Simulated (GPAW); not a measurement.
# X-ray absorption near the Cu K edge of Cu₃N

Cu₃N (space group Pm3̄m, No. 221); a = 3.807 Å. The nearest neighbours of the Cu atom in question are two N at 1.90 Å. GPAW gave the spectrum, with PBE and dipole transitions into the empty bands. One of the 16 atoms of the repeated cell carries a full core hole. The lines are broadened by a Gaussian of 1.55 eV full width that widens to 3.5 eV at 25 eV.

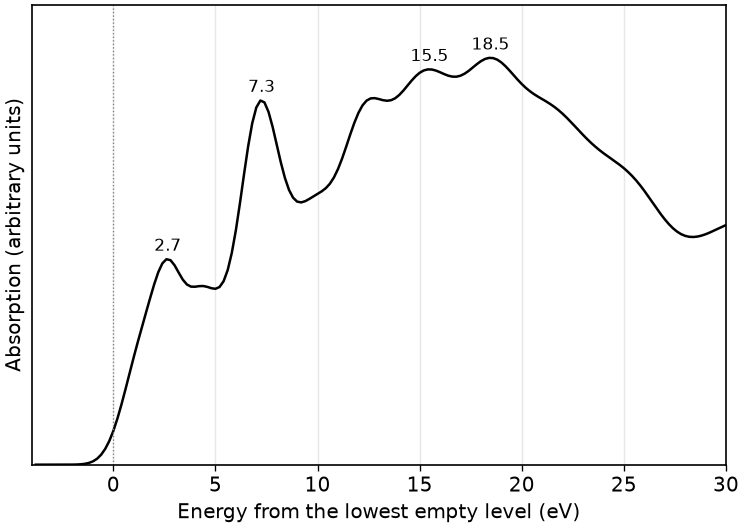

The curve maps the empty p states around the Cu atom, as the electron comes from a 1s level. The highest maxima, equal to within 3 %, lie 15.5 and 18.5 eV above the lowest empty level, with others at 2.7 eV and 7.3 eV (51 % and 90 % of its height). The cell is small for a core hole: its images are 6.6 Å away.

Unless a measurement is named, the values are calculated.

What the underlying runs cost (GPAW, PBE, Cu3N, cutoff 500 eV), all on 4 MPI ranks of Arm Neoverse V2, shared host:

| run | atoms | k-mesh | spectrum's k-mesh | empty bands | core hole | wall time |
| --- | --- | --- | --- | --- | --- | --- |
| SCF | 4 | 7×7×7 | – | – | – | 8.5 s |
| core-level spectrum | 16 | 4×4×4 | 4×4×4 | 134 | FCH | 3.7 min |
